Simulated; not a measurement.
This input was run:

```
crystal:
  lattice:
    - [3.0403622937, -1.7717647152, 0.0]
    - [3.0403622937, 1.7717647152, 0.0]
    - [-2.0364219023, 0.0, 5.781857809]
  atoms:
    - { symbol: Ni, position: [0.0, 0.0, 0.0], spin: 2.0 }
    - { symbol: Cl, position: [0.25, 0.25, 0.75] }
    - { symbol: Cl, position: [0.75, 0.75, 0.25] }
basis:
  ecutwfc: 420
  ecutrho_ratio: 4
kpoints:
  mp_grid: { grid: [8, 8, 4] }
hamiltonian:
  xc: pbe
  hubbard: { sites: [{ species: Ni, l: d, u_eff: 7.2 }] }
scf:
  occupations: { method: gaussian, width: 0.05 }
  lower_state_search: "off"
output:
  forces: true
  stress: true
  eigenvalues: true
  populations: true
  hubbard: { sites: [{ species: Ni, l: d }] }
magnetization:
  spin_polarized: true
checkpoint:
  read: start.run
  write: ck
  compress: false
  write_wavefunctions: false
  write_every: 100000
```

Command:
```bash
dft run input.yaml --threads 4 --pin off --max-ram 9216MiB --backend cpu --events-out ev --progress --plain --runs-dir out
```

How will the Ni d shell be filled?

Counting eigenvalues over 0.6 as filled, Ni has 8 filled d states (d⁸), 5 up and 3 down; the eigenvalues sum to 8.3. The small eigenvalues come from mixing with neighbours' orbitals.

The atoms aren't at rest in this cell (largest force 0.9 eV/Å), so the relaxed material can differ. Open shells can settle in several states, and this one need not be the lowest.

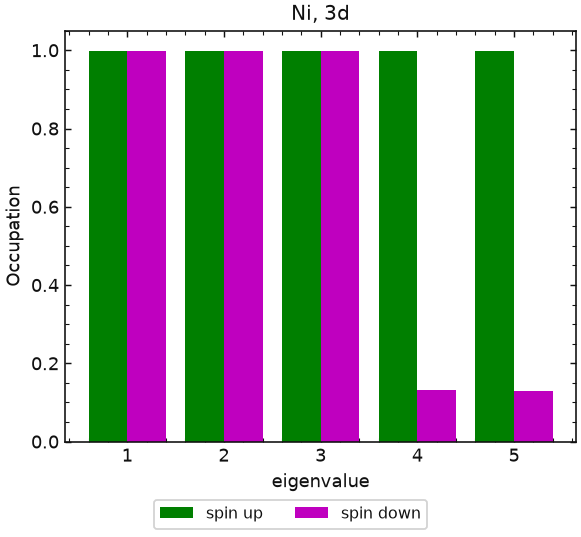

Eigenvalues of the local occupation matrix of the d shell (Löwdin-orthogonalised atomic projectors).

Time and hardware: the PBE+U single point behind this (3 atoms in its input) needed 8.8 s of wall time on 4 threads of Intel Xeon at 2.5 GHz (Skylake/Cascade Lake), with a peak memory of 0.56 GiB. The host was shared, and the program was a development build.
